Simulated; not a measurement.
# Which axis? Three views of SrTiO₃

SrTiO₃, tetragonal, space group I4/mcm (No. 140); a = 5.519 Å and c = 7.828 Å. Cell and atoms were relaxed with r²SCAN.

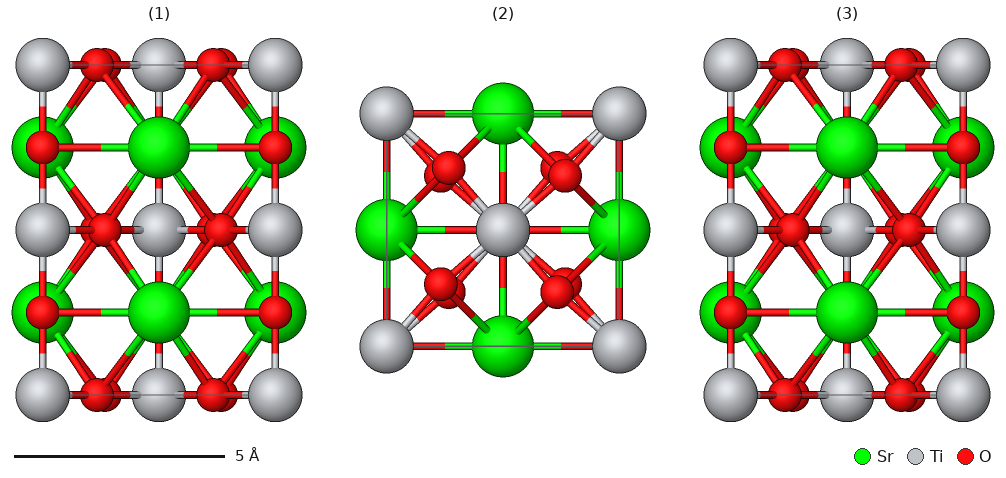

## Questions

1. Which panel looks down c?

## Answers

1. Panel (2). Down c the outline of a tetragonal cell is a square, 5.52 Å on a side. The other two show rectangles of 5.52 by 7.83 Å.

Atoms that lie behind one another merge in such a view: the 45 balls drawn show at 27 places down a, 27 places down b and 17 places down c.

Cost of the run (cell relaxation, r2SCAN, SrTiO3, 10 atoms, k-mesh 7×7×7, cutoff 500 eV): 31 s of wall time on 4 threads of Arm Neoverse V2, shared host.
